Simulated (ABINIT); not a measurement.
# MgH2 (P4_2/mnm): Bethe-Salpeter spectra with ABINIT, part 2 of 3

Aim: the absorption spectrum of MgH2 (P4_2/mnm) with electron-hole interaction, and what each part of the kernel does.

ABINIT 10.8.3; PBE and many-body steps on it, plane waves. Known limits of the many-body steps: not at the basis limit; coarse k mesh; bindings not settled in the k mesh.

So far. Step 5 (Excitons): The lowest state lies at 5.919 eV, 0.719 eV under the direct gap. Step 6 (Triplet (no exchange term)): The lowest triplet lies at 5.836 eV; without spin-orbit coupling triplets are dark, so no spectrum is read.

## 7. Beyond Tamm-Dancoff

Level of this step: Bethe-Salpeter equation on PBE with a scissors shift, plane waves, norm-conserving pseudopotentials (ABINIT).

Contents of run.abi:

```
acell 3*1.0 Angstrom
rprim 
  4.516800000000 0.000000000000 0.000000000000
  0.000000000000 4.516800000000 0.000000000000
  0.000000000000 0.000000000000 3.020500000000
ntypat 2
znucl 12 1
natom 6
typat 1 1 2 2 2 2
xred 
  0.000000000000 0.000000000000 0.000000000000
  0.500000000000 0.500000000000 0.500000000000
  0.306000000000 0.306000000000 0.000000000000
  0.194000000000 0.806000000000 0.500000000000
  0.694000000000 0.694000000000 0.000000000000
  0.806000000000 0.194000000000 0.500000000000
pp_dirpath "pseudos"
pseudos "Mg.upf, H.upf"
ecut 38
ngkpt 4 4 4
nshiftk 1
shiftk 0 0 0
kptopt 1
chksymbreak 0
istwfk *1
occopt 1
irdwfk 1
optdriver 99
bs_calctype 1
mbpt_sciss 1.973 eV
bs_loband 9
nband 16
bs_exchange_term 1
bs_coulomb_term 11
bs_coupling 1
bs_algorithm 1
bs_freq_mesh 0 11 0.1 eV
zcut 0.15 eV
ecuteps 4
ecutwfn 19
inclvkb 2
irdscr 1
indata_prefix "in"
outdata_prefix "out"
tmpdata_prefix "tmp"
```

The run is started by

```
> OMP_NUM_THREADS=1 mpirun -n 8 abinit run.abi > log
```

Numbers of over 12 decimals in the logs are rounded to 6 here.

The program printed:

```text
.Version 10.8.3 of ABINIT. v10.8.2 released Aug 2026.

 Symmetries : space group P4_2/m n m (#136); Bravais tP (primitive tetrag.)
[... echo of the input left out ...]
== DATASET  1 ==================================================================
-   mpi_nproc: 8, omp_nthreads: 1 (-1 if OMP is not activated)

--- !DatasetInfo
iteration_state: {dtset: 1, }
dimensions: {natom: 6, nkpt: 18, mband: 16, nsppol: 1, nspinor: 1, nspden: 1, mpw: 1663, }
cutoff_energies: {ecut:  19.0, pawecutdg:  -1.0, }
electrons: {nelect:   2.40000000E+01, charge:   0.00000000E+00, occopt:   1.00000000E+00, tsmear:   1.00000000E-02, }

 Exciton: Calculation of dielectric properties by solving the Bethe-Salpeter equation
 in frequency domain and reciprocal space on a transitions basis set.
 Based on a program developed by L. Reining, V. Olevano, F. Sottile,
 S. Albrecht, and G. Onida. Incorporated in ABINIT by M. Giantomassi.

.Using double precision arithmetic ; gwpc =  8

[... cell and pseudopotentials left out ...]
--------------------------------------------------------------------------------

 ==== K-mesh for the wavefunctions ====
 Number of points in the irreducible wedge :    18
[... list of points left out ...]
 Together with 16 symmetry operations and time-reversal symmetry
 yields    64 points in the full Brillouin Zone.

 ==== Q-mesh for the screening function ====
 Number of points in the irreducible wedge :    18
[... list of points left out ...]
 Together with 16 symmetry operations and time-reversal symmetry
 yields    64 points in the full Brillouin Zone.

 vcoul_init : cutoff-mode = AUXILIARY_FUNCTION
 q-points for optical limit:   1
     1)      0.000010    0.000020    0.000030
 setmesh: FFT mesh size selected  =    30x   30x   20
[...]
q = (  0.000000  0.000000  0.908443) [r.l.u.]
 q = (  1.358469  0.000000  0.000000) [r.l.u.]
 q = (  0.000000  1.358469  0.000000) [r.l.u.]
 q = (  0.000000  0.000000  0.908443) [r.l.u.]
 Number of electrons calculated from density =   23.9111; Expected =   24.0000
 average of density, n =  0.057499
 r_s =    1.6072
 omega_plasma =   23.1306 [eV]

. Writing resonant excitonic Hamiltonian on file out_BSR; file size=   0.01 [Gb].
. Writing coupling excitonic Hamiltonian on file out_BSC; file size=   0.01 [Gb].
. Direct diagonalization of the full excitonic Hamiltonian, Matrix size= 2048
. Using LAPACK sequential version to solve FHv = ev with H positive definite.
 First excitonic eigenvalue:    5.92 [eV].
 Last  excitonic eigenvalue:   17.46 [eV].

 GW  direct gap       6.64  0.00 [eV]
 EXC direct gap       5.92  0.00 [eV]
 EXC binding energy   0.72  0.00 [eV]

 Excitonic eigenvalues up to the GW energy gap [eV]
*** (  5.92  0.00)
*** (  5.95  0.00)
*** (  6.00  0.00)
[...]
*** (  6.60  0.00)
*** (  6.60  0.00)

 Macroscopic dielectric function:
 omega [eV] <KS_RPA_nlf>  <GW_RPA_nlf>  <BSE>
   0.0000   3.7423   0.0000   3.0964   0.0000   3.4387  -0.0000
   0.1000   3.7430   0.0021   3.0967   0.0009   3.4391   0.0015
   0.2000   3.7451   0.0042   3.0976   0.0018   3.4406   0.0030
[...]
0.8000   3.7876   0.0173   3.1158   0.0074   3.4706   0.0122
   0.9000   3.7999   0.0197   3.1211   0.0083   3.4792   0.0138

 Writing KS-RPA macroscopic dielectric function without local fields to file: out_RPA_NLF_MDF
 Writing GW-RPA macroscopic dielectric function without local fields to file: out_GW_NLF_MDF
 Writing EXC Macroscopic dielectric function to file: out_EXC_MDF

== END DATASET(S) ==============================================================
================================================================================

 -outvars: echo values of variables after computation  --------
           etotal      0.0000000000E+00
            nband          16
             nkpt          18
          spgroup         136
 [... the other variables as echoed above ...]

 Calculation completed.
```

The job ended after 2.2 min (8 MPI ranks of Arm Neoverse N1, shared host; peak memory 0.99 GiB).

This step gave:

```
direct gap of the transition levels              : 6.638 eV
transitions in the window                        : 1024
lowest state                                     : 5.92 eV
binding of the lowest state below the direct gap : 0.7184 eV
Coulomb term of one mesh cell                    : 0.7083 eV
```

The binding is 1.0 times the screened Coulomb term of one mesh cell (0.71 eV), so it is not shown settled.

The lowest state lies at 5.920 eV, 0.718 eV under the direct gap.

The ε₂ has structure finer than the step of the table below, so its rows give means over 1 eV, whole bins alone (the curve runs from 0 to 10.9 eV). Peaks (eV: height): BSE 6.9: 23.0; no electron-hole interaction 7.8: 13.9; Kohn-Sham, no shift 5.8: 13.4.

Mean over the three Cartesian directions of q; broadening 0.15 eV; transition window only. Limits: finite bands, cutoff and mesh; coarse k mesh; exciton not shown settled in the k mesh. The ε₂ by photon energy; means over each step:

```csv
photon energy (eV),BSE,no electron-hole interaction,"Kohn-Sham, no shift"
1,0.0156,0.00940,0.0225
2,0.0359,0.0207,0.0544
3,0.0699,0.0370,0.121
4,0.146,0.0655,0.458
5,0.466,0.131,2.96
6,4.87,0.499,10.9
7,12.2,3.05,6.03
8,4.62,11.0,3.81
9,2.44,5.91,1.75
10,1.23,3.75,0.873
```

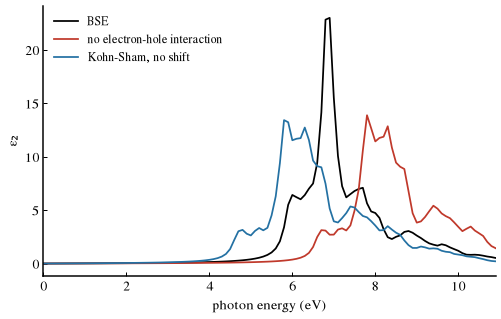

ε₂ against photon energy.

## 8. Dielectric constant by perturbation theory

The response to a uniform field gives ε∞, a yardstick for the screening that GW builds on its mesh.

This step: DFT, PBE, linear response to an electric field, plane waves, norm-conserving pseudopotentials.

Edit run.abi of step 7 so:

```diff
@@ -19,25 +19,31 @@
 ecut 38
-ngkpt 4 4 4
+ngkpt 6 6 8
 nshiftk 1
-shiftk 0 0 0
-kptopt 1
+shiftk 0.5 0.5 0.5
 chksymbreak 0
+ndtset 3
+nband 12
+occopt 1
 istwfk *1
-occopt 1
-irdwfk 1
-optdriver 99
-bs_calctype 1
-mbpt_sciss 1.973 eV
-bs_loband 9
-nband 16
-bs_exchange_term 1
-bs_coulomb_term 11
-bs_coupling 1
-bs_algorithm 1
-bs_freq_mesh 0 11 0.1 eV
-zcut 0.15 eV
-ecuteps 4
-ecutwfn 19
-inclvkb 2
-irdscr 1
+nstep 60
+tolwfr1 1e-18
+iscf2 -3
+rfelfd2 2
+kptopt2 2
+getwfk2 1
+tolwfr2 1e-18
+rfelfd3 3
+kptopt3 2
+getwfk3 1
+getddk3 2
+tolvrs3 1e-08
+rfdir 1 1 1
+nqpt2 1
+nqpt3 1
+qpt 0 0 0
+prtwf3 0
+prtden 0
+optforces1 0
+optstress1 0
+kptopt1 1
 indata_prefix "in"
```

The program printed:

```text
.Version 10.8.3 of ABINIT. v10.8.2 released Aug 2026.

 DATASET    1 : space group P4_2/m n m (#136); Bravais tP (primitive tetrag.)
[... echo of the input left out ...]
== DATASET  1 ==================================================================
-   mpi_nproc: 8, omp_nthreads: 1 (-1 if OMP is not activated)

--- !DatasetInfo
iteration_state: {dtset: 1, }
dimensions: {natom: 6, nkpt: 24, mband: 12, nsppol: 1, nspinor: 1, nspden: 1, mpw: 4671, }
cutoff_energies: {ecut:  38.0, pawecutdg:  -1.0, }
[...]
(from electric field response)
   if specified in the inputs, charge neutrality has been imposed
     j1       j2             matrix element
  dir pert dir pert     real part    imaginary part

[...]
2    6   3    8         0.0000000000         0.0000000000
   3    6   3    8        -0.9886703344         0.0000000000

== END DATASET(S) ==============================================================
================================================================================

 -outvars: echo values of variables after computation  --------
          spgroup         136
 [... the other variables as echoed above ...]

 Calculation completed.
```

Run time: 2.6 min. Hardware: 8 MPI ranks; peak memory 1 GiB.

The field response gives a mean ε∞ of 3.98, which the model screening below takes as its input.

## 9. Model screening

This step: Bethe-Salpeter equation on PBE with a scissors shift, plane waves, norm-conserving pseudopotentials.

Edit run.abi of step 8 so:

```diff
@@ -19,31 +19,28 @@
 ecut 38
-ngkpt 6 6 8
+ngkpt 4 4 4
 nshiftk 1
-shiftk 0.5 0.5 0.5
+shiftk 0 0 0
+kptopt 1
 chksymbreak 0
-ndtset 3
-nband 12
+istwfk *1
 occopt 1
-istwfk *1
-nstep 60
-tolwfr1 1e-18
-iscf2 -3
-rfelfd2 2
-kptopt2 2
-getwfk2 1
-tolwfr2 1e-18
-rfelfd3 3
-kptopt3 2
-getwfk3 1
-getddk3 2
-tolvrs3 1e-08
-rfdir 1 1 1
-nqpt2 1
-nqpt3 1
-qpt 0 0 0
-prtwf3 0
-prtden 0
-optforces1 0
-optstress1 0
-kptopt1 1
+irdwfk 1
+optdriver 99
+bs_calctype 1
+mbpt_sciss 1.973 eV
+bs_loband 9
+nband 18
+bs_exchange_term 1
+bs_coulomb_term 21
+bs_coupling 0
+bs_algorithm 2
+bs_freq_mesh 0 13 0.1 eV
+zcut 0.15 eV
+ecuteps 4
+ecutwfn 19
+inclvkb 2
+mdf_epsinf 3.98
+irdden 1
+bs_haydock_niter 300
+bs_haydock_tol -0.02 0
 indata_prefix "in"
```

The program printed:

```text
.Version 10.8.3 of ABINIT. v10.8.2 released Aug 2026.

 Symmetries : space group P4_2/m n m (#136); Bravais tP (primitive tetrag.)
[... echo of the input left out ...]
== DATASET  1 ==================================================================
-   mpi_nproc: 8, omp_nthreads: 1 (-1 if OMP is not activated)

--- !DatasetInfo
iteration_state: {dtset: 1, }
dimensions: {natom: 6, nkpt: 18, mband: 18, nsppol: 1, nspinor: 1, nspden: 1, mpw: 1663, }
cutoff_energies: {ecut:  19.0, pawecutdg:  -1.0, }
[...]
0.1000   3.9003   0.0021   3.2287   0.0009   3.5928   0.0015
   0.2000   3.9025   0.0043   3.2296   0.0019   3.5943   0.0029
[...]
0.8000   3.9459   0.0177   3.2484   0.0076   3.6239   0.0120
   0.9000   3.9585   0.0201   3.2538   0.0086   3.6324   0.0136

== END DATASET(S) ==============================================================
================================================================================

 -outvars: echo values of variables after computation  --------
           etotal      0.0000000000E+00
            nband          18
             nkpt          18
          spgroup         136
 [... the other variables as echoed above ...]

 Calculation completed.
```

Elapsed: 65 s, on 8 MPI ranks; peak memory 1 GiB; 8.5 min of CPU time.

This step gave:

| Property | Result |
| --- | --- |
| direct gap of the transition levels | 6.638 eV |
| transitions in the window | 1536 |
| Coulomb term of one mesh cell | 0.6506 eV |

The ε₂ has structure finer than the step of the table below, so its rows give means over 0.5 eV, whole bins alone (the curve runs from 0 to 13 eV). Peaks (eV: height): BSE 7.00: 25.8; no electron-hole interaction 7.80: 13.9; Kohn-Sham, no shift 5.80: 13.4.

Mean over the three Cartesian directions of q; broadening 0.15 eV; transition window only. Limits: finite bands, cutoff and mesh; coarse k mesh; exciton not shown settled in the k mesh. Table of ε₂ by photon energy; means over each step:

```csv
photon energy (eV),BSE,no electron-hole interaction,"Kohn-Sham, no shift"
0.5,0.00741,0.00470,0.0109
1.0,0.0153,0.00962,0.0227
1.5,0.0241,0.0150,0.0366
2.0,0.0347,0.0211,0.0546
2.5,0.0481,0.0284,0.0796
3.0,0.0662,0.0376,0.119
3.5,0.0920,0.0495,0.190
4.0,0.132,0.0659,0.374
4.5,0.203,0.0901,1.63
5.0,0.354,0.129,2.98
5.5,0.891,0.202,5.55
6.0,4.29,0.399,12.2
6.5,6.61,1.77,10.3
7.0,17.5,2.99,5.05
7.5,8.13,6.01,4.91
8.0,5.70,12.2,3.68
8.5,3.09,10.1,3.00
9.0,3.22,4.87,2.26
9.5,2.21,4.90,2.06
10.0,1.80,3.63,1.60
10.5,1.47,2.94,1.24
11.0,1.17,2.24,0.612
11.5,0.910,2.06,0.784
12.0,0.531,1.58,0.541
12.5,0.444,1.19,0.335
```

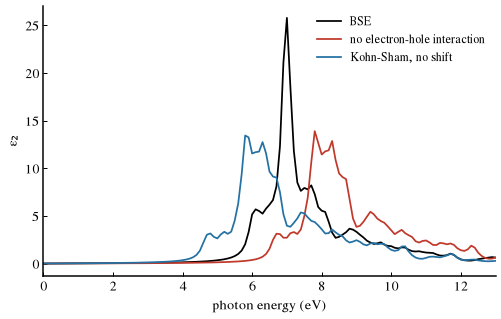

ε₂, plotted against photon energy.

## 10. Empty states on the mesh, 4×4×6 mesh, 30 bands

This step: DFT, PBE, plane waves, norm-conserving pseudopotentials.

Edit run.abi of step 9 so:

```diff
@@ -19,28 +19,15 @@
 ecut 38
-ngkpt 4 4 4
+ngkpt 4 4 6
 nshiftk 1
-shiftk 0 0 0
-kptopt 1
+shiftk 0.11 0.21 0.31
+kptopt 3
 chksymbreak 0
+iscf -2
+irdden 1
 istwfk *1
-occopt 1
-irdwfk 1
-optdriver 99
-bs_calctype 1
-mbpt_sciss 1.973 eV
-bs_loband 9
-nband 18
-bs_exchange_term 1
-bs_coulomb_term 21
-bs_coupling 0
-bs_algorithm 2
-bs_freq_mesh 0 13 0.1 eV
-zcut 0.15 eV
-ecuteps 4
-ecutwfn 19
-inclvkb 2
-mdf_epsinf 3.98
-irdden 1
-bs_haydock_niter 300
-bs_haydock_tol -0.02 0
+nband 30
+nbdbuf 4
+tolwfr 1e-09
+nstep 60
+prtvol 0
 indata_prefix "in"
```

The program printed:

```text
.Version 10.8.3 of ABINIT. v10.8.2 released Aug 2026.

 Symmetries : space group P4_2/m n m (#136); Bravais tP (primitive tetrag.)
[... echo of the input left out ...]
== DATASET  1 ==================================================================
-   mpi_nproc: 8, omp_nthreads: 1 (-1 if OMP is not activated)

--- !DatasetInfo
iteration_state: {dtset: 1, }
dimensions: {natom: 6, nkpt: 96, mband: 30, nsppol: 1, nspinor: 1, nspden: 1, mpw: 4674, }
cutoff_energies: {ecut:  38.0, pawecutdg:  -1.0, }
[...]
-0.21691   -0.04018   -0.03540    0.00236    0.19544    0.20471    0.34393    0.35343
   0.39843    0.42851    0.50465    0.53441    0.53732    0.59676    0.64074    0.65388
   0.66103    0.72705    0.77028    0.80665    0.82022    0.83053
 prteigrs : prtvol=0 or 1, do not print more k-points.

== END DATASET(S) ==============================================================
================================================================================

 -outvars: echo values of variables after computation  --------
            nband          30
             nkpt          96
          spgroup         136
 [... the other variables as echoed above ...]

 Calculation completed.
```

Elapsed: 35 s, on 8 MPI ranks; peak memory 0.68 GiB; 4.6 min of CPU time.

This step gave:

```
gap                                                           : 3.948 eV
k of the valence top                                          : -0.2225, 0.0525, 0.0517
k of the conduction bottom                                    : -0.4725, -0.4475, -0.4483
least direct gap                                              : 4.726 eV
k points computed                                             : 96
lowest point of the top converged band, above the valence top : 16.36 eV
```

On this mesh the gap is 3.948 eV.

## 11. Denser, shifted k mesh (4×4×6)

This step: Bethe-Salpeter equation on PBE with a scissors shift, plane waves, norm-conserving pseudopotentials.

Edit run.abi of step 10 so:

```diff
@@ -24,10 +24,23 @@
 chksymbreak 0
-iscf -2
+istwfk *1
+occopt 1
+irdwfk 1
+optdriver 99
+bs_calctype 1
+mbpt_sciss 1.973 eV
+bs_loband 9
+nband 18
+bs_exchange_term 1
+bs_coulomb_term 21
+bs_coupling 0
+bs_algorithm 2
+bs_freq_mesh 0 13 0.1 eV
+zcut 0.15 eV
+ecuteps 3
+ecutwfn 19
+inclvkb 2
+mdf_epsinf 3.98
 irdden 1
-istwfk *1
-nband 30
-nbdbuf 4
-tolwfr 1e-09
-nstep 60
-prtvol 0
+bs_haydock_niter 300
+bs_haydock_tol -0.02 0
 indata_prefix "in"
```

The program printed:

```text
.Version 10.8.3 of ABINIT. v10.8.2 released Aug 2026.

 Symmetries : space group P4_2/m n m (#136); Bravais tP (primitive tetrag.)
[... echo of the input left out ...]
== DATASET  1 ==================================================================
-   mpi_nproc: 8, omp_nthreads: 1 (-1 if OMP is not activated)

--- !DatasetInfo
iteration_state: {dtset: 1, }
dimensions: {natom: 6, nkpt: 96, mband: 18, nsppol: 1, nspinor: 1, nspden: 1, mpw: 1663, }
cutoff_energies: {ecut:  19.0, pawecutdg:  -1.0, }
[...]
0.1000   3.9019   0.0021   3.2307   0.0009   3.7253   0.0017
   0.2000   3.9040   0.0043   3.2316   0.0019   3.7270   0.0034
[...]
0.8000   3.9473   0.0176   3.2503   0.0076   3.7609   0.0138
   0.9000   3.9598   0.0200   3.2557   0.0086   3.7706   0.0156

== END DATASET(S) ==============================================================
================================================================================

 -outvars: echo values of variables after computation  --------
           etotal      0.0000000000E+00
            nband          18
             nkpt          96
          spgroup         136
 [... the other variables as echoed above ...]

 Calculation completed.
```

The job ended after 2.3 min (8 MPI ranks; peak memory 2.6 GiB).

Numbers from this step:

```yaml
direct_gap_of_the_transition_levels: 6.698 eV
transitions_in_the_window: 2304
coulomb_term_of_one_mesh_cell: 0.5684 eV
```

## 12. Empty states on the mesh, 6×6×8 mesh, 30 bands

This step: DFT, PBE, plane waves, norm-conserving pseudopotentials.

Edit run.abi of step 11 so:

```diff
@@ -19,3 +19,3 @@
 ecut 38
-ngkpt 4 4 6
+ngkpt 6 6 8
 nshiftk 1
@@ -24,23 +24,10 @@
 chksymbreak 0
+iscf -2
+irdden 1
 istwfk *1
-occopt 1
-irdwfk 1
-optdriver 99
-bs_calctype 1
-mbpt_sciss 1.973 eV
-bs_loband 9
-nband 18
-bs_exchange_term 1
-bs_coulomb_term 21
-bs_coupling 0
-bs_algorithm 2
-bs_freq_mesh 0 13 0.1 eV
-zcut 0.15 eV
-ecuteps 3
-ecutwfn 19
-inclvkb 2
-mdf_epsinf 3.98
-irdden 1
-bs_haydock_niter 300
-bs_haydock_tol -0.02 0
+nband 30
+nbdbuf 4
+tolwfr 1e-09
+nstep 60
+prtvol 0
 indata_prefix "in"
```

The program printed:

```text
.Version 10.8.3 of ABINIT. v10.8.2 released Aug 2026.

 Symmetries : space group P4_2/m n m (#136); Bravais tP (primitive tetrag.)
[... echo of the input left out ...]
== DATASET  1 ==================================================================
-   mpi_nproc: 8, omp_nthreads: 1 (-1 if OMP is not activated)

--- !DatasetInfo
iteration_state: {dtset: 1, }
dimensions: {natom: 6, nkpt: 288, mband: 30, nsppol: 1, nspinor: 1, nspden: 1, mpw: 4679, }
cutoff_energies: {ecut:  38.0, pawecutdg:  -1.0, }
[...]
-0.21803   -0.03785   -0.03558    0.00043    0.19342    0.20426    0.34807    0.35259
   0.40741    0.42368    0.49130    0.54672    0.54802    0.60222    0.63756    0.64271
   0.65525    0.73830    0.76322    0.81396    0.83273    0.83722
 prteigrs : prtvol=0 or 1, do not print more k-points.

== END DATASET(S) ==============================================================
================================================================================

 -outvars: echo values of variables after computation  --------
            nband          30
             nkpt         288
          spgroup         136
 [... the other variables as echoed above ...]

 Calculation completed.
```

It took 99 s on 8 MPI ranks; peak memory 1.1 GiB.

Numbers from this step:

```yaml
gap: 3.790 eV
k_of_the_valence_top: 0.185, -0.1317, -0.0862
k_of_the_conduction_bottom: 0.3517, 0.3683, -0.4612
least_direct_gap: 4.609 eV
k_points_computed: 288
lowest_point_of_the_top_converged_band_above_the_valence_top: 16.06 eV
```

On this mesh the gap is 3.790 eV.

## 13. Denser, shifted k mesh (6×6×8)

This step: Bethe-Salpeter equation on PBE with a scissors shift, plane waves, norm-conserving pseudopotentials.

Edit run.abi of step 12 so:

```diff
@@ -24,10 +24,23 @@
 chksymbreak 0
-iscf -2
+istwfk *1
+occopt 1
+irdwfk 1
+optdriver 99
+bs_calctype 1
+mbpt_sciss 1.973 eV
+bs_loband 9
+nband 18
+bs_exchange_term 1
+bs_coulomb_term 21
+bs_coupling 0
+bs_algorithm 2
+bs_freq_mesh 0 13 0.1 eV
+zcut 0.15 eV
+ecuteps 3
+ecutwfn 19
+inclvkb 2
+mdf_epsinf 3.98
 irdden 1
-istwfk *1
-nband 30
-nbdbuf 4
-tolwfr 1e-09
-nstep 60
-prtvol 0
+bs_haydock_niter 300
+bs_haydock_tol -0.02 0
 indata_prefix "in"
```

The program printed:

```text
.Version 10.8.3 of ABINIT. v10.8.2 released Aug 2026.

 Symmetries : space group P4_2/m n m (#136); Bravais tP (primitive tetrag.)
[... echo of the input left out ...]
== DATASET  1 ==================================================================
-   mpi_nproc: 8, omp_nthreads: 1 (-1 if OMP is not activated)

--- !DatasetInfo
iteration_state: {dtset: 1, }
dimensions: {natom: 6, nkpt: 288, mband: 18, nsppol: 1, nspinor: 1, nspden: 1, mpw: 1662, }
cutoff_energies: {ecut:  19.0, pawecutdg:  -1.0, }
[...]
0.1000   3.8961   0.0021   3.2263   0.0009   3.7181   0.0017
   0.2000   3.8983   0.0043   3.2273   0.0019   3.7198   0.0033
[...]
0.8000   3.9414   0.0176   3.2460   0.0076   3.7535   0.0137
   0.9000   3.9539   0.0200   3.2513   0.0085   3.7632   0.0155

== END DATASET(S) ==============================================================
================================================================================

 -outvars: echo values of variables after computation  --------
           etotal      0.0000000000E+00
            nband          18
             nkpt         288
          spgroup         136
 [... the other variables as echoed above ...]

 Calculation completed.
```

Wall time 20 min (8 MPI ranks); peak memory 7.2 GiB.

This step gave:

* direct gap of the transition levels: 6.582 eV
* transitions in the window: 6912
* Coulomb term of one mesh cell: 0.3941 eV

(Part 2 of 3 ends here.)

[Paths, hosts, dates, memory and timing lines, banners, echoed tables and standing remarks are left out of the program output.]

[Logs are printed without paths, hosts, clocks, repeated set-up lines and the standing remarks that a program may print on its own settings, such as how far it seeks lower states.]

[Runs of the session that timed out or met a known fault of the program may be left out.]

[Hosts, paths, dates, database ids (printed as entryN), source tags and the programs' standing remarks are cut or masked in the printed files.]

[G0W0 gaps are taken among the corrected bands and points alone; a level outside them can change the order at an edge.]

[Where the unnamed code stands beside ABINIT at settings called matched, ABINIT's density can come from a denser mesh and the files from another edition; pairs whose starting gaps differed by over 0.03 eV were left out, so agreement reads better than it is.]
